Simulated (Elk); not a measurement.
# Energy of ZrB along an even scaling of the cell

System: ZrB (Fm-3m, 2 atoms in the cell).
Method: Kohn-Sham DFT of a periodic cell, LDA, APW+lo converged, no spin polarisation (Elk 11.2.3 (patched build)).

The 7 runs differ only in the geometry, by an even scaling of the cell at fixed fractional positions. The structure derives from an entry of the Crystallography Open Database.

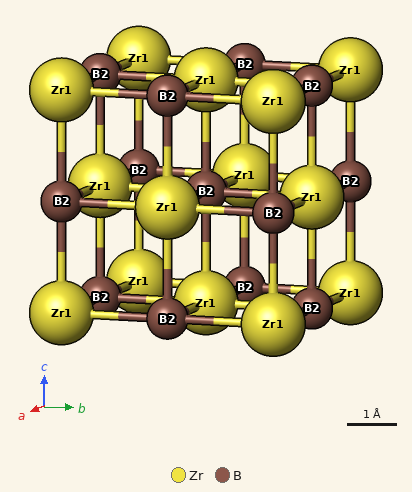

Figure 1. The structure of run 4 (ball-and-stick view of the cell 4 times as large as that of the calculation, set on its symmetry axes, seen slightly off an axis; atoms are numbered from 1 in the order of the input). An atom can appear more than once, as a periodic image.

### Input of run 4
```
tasks
  0

xctype
  3

rgkmax
  10.0

gmaxvr
  20.0

lmaxapw
  10

lmaxo
  8

nrmtscf
  1.5

nxlo
  2

lorbcnd
  .true.

nempty
  8

epspot
  1e-06

epsengy
  1e-05

maxscl
  120

stype
  3

swidth
  0.001837466

tforce
  .true.

sppath
  './'

avec
  0.00000000000 4.39361323975 4.39361323975
  4.39361323975 0.00000000000 4.39361323975
  4.39361323975 4.39361323975 0.00000000000

atoms
  2
  'Zr.in'
  1
  0.0000000000 0.0000000000 0.0000000000   0.000 0.000 0.000
  'B.in'
  1
  0.5000000000 0.5000000000 0.5000000000   0.000 0.000 0.000

ngridk
  10 10 10
```

Command:
```bash
OMP_NUM_THREADS=2 elk
```

Lattice vectors (Å) and fractional positions of run 4:
```
   0.000000    2.325000    2.325000
   2.325000    0.000000    2.325000
   2.325000    2.325000    0.000000
Zr  0.000000  0.000000  0.000000
B   0.500000  0.500000  0.500000
```

Run 2 differs from it as follows:
```diff
-  0.00000000000 4.39361323975 4.39361323975
-  4.39361323975 0.00000000000 4.39361323975
-  4.39361323975 4.39361323975 0.00000000000
+  0.00000000000 4.33423280868 4.33423280868
+  4.33423280868 0.00000000000 4.33423280868
+  4.33423280868 4.33423280868 0.00000000000
```

### Results, with one run withheld

```csv
run,volume per atom (Å³),"free energy per atom, from the lowest run given (meV)"
1,11.814,243.53
2,12.065,?
3,12.317,127.52
4,12.568,83.69
5,12.819,48.30
6,13.071,20.62
7,13.322,0.00
```

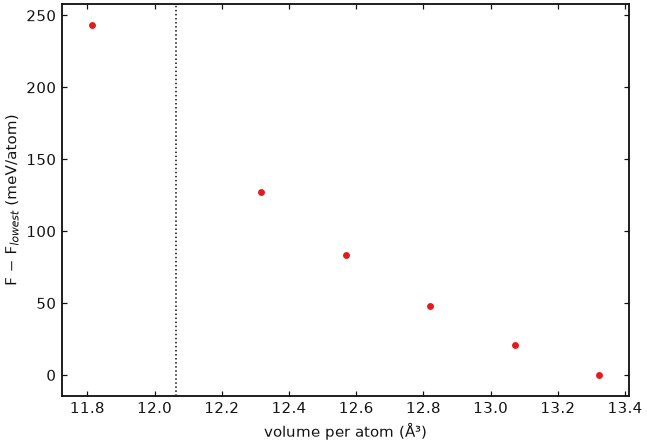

Figure 2. Free energy per atom of the runs given; the dotted line marks run 2.

Estimate the energy of run 2 from the others.

A cubic polynomial in V^(−2/3) (the Birch–Murnaghan form), fitted to the 6 runs given, misses them by at most 0.05 meV per atom. With x = V^(−2/3) − 0.18433 Å⁻², it reads F = 73.346 + 15247 x + 5.8443e+05 x² − 7.5485e+05 x³ (meV per atom). At run 2 it gives 180.63 meV per atom, and the run itself gives 180.53. The fit has no minimum inside this range.

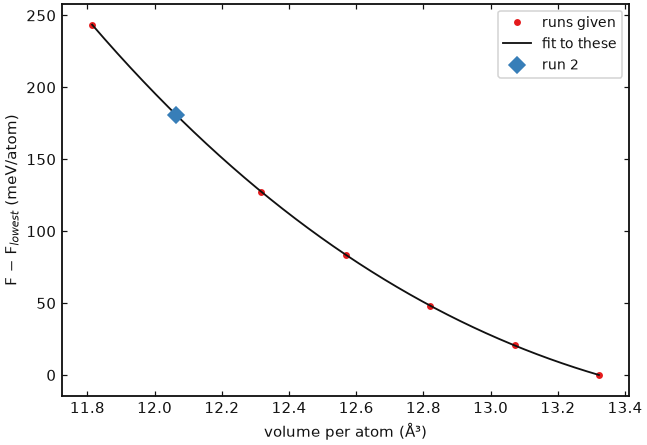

Figure 3. The fit and the withheld run.

### End of the output (run 2)
```
[...]

Charges :
 core                        :    30.00000000
 valence                     :    15.00000000
 interstitial                :    3.291766936
 muffin-tins (core leakage)
  species : 1 (Zr)
   atom 1                    :    37.92603269     (  0.8928024634E-05)
  species : 2 (B)
   atom 1                    :    3.782200378     (  0.1751212899E-03)
 total in muffin-tins        :    41.70823306
 total calculated charge     :    44.99981996
 total charge                :    45.00000000
 error                       :   0.1800356472E-03

┌──────────────────────────────┐
│ Self-consistent loop stopped │
└──────────────────────────────┘

Warning : core states of species 2 leak from the muffin-tin :   0.1751212899E-03

Wrote STATE.OUT

Forces :
 species :    1 (Zr)
  atom :    1
   Hellmann-Feynman          :    -0.00000000    0.00000000   -0.00000000
   IBS                       :     0.00000000   -0.00000000    0.00000000
   total force               :     0.00000000    0.00000000   -0.00000000
   total magnitude           :     0.00000000
 species :    2 (B)
  atom :    1
   Hellmann-Feynman          :     0.00000000    0.00000000    0.00000000
   IBS                       :     0.00000000   -0.00000000   -0.00000000
   total force               :     0.00000000   -0.00000000    0.00000000
   total magnitude           :     0.00000000
```

Warnings of the run: core states of species 2 leak from the muffin-tin.

Timing: 7 timed runs behind this (LDA equation of state; inputs of 2 atoms) took 38 to 48 s of wall time each (median 43 s), on 2 threads of Arm Neoverse V1. The hosts were shared, so the times are rough.
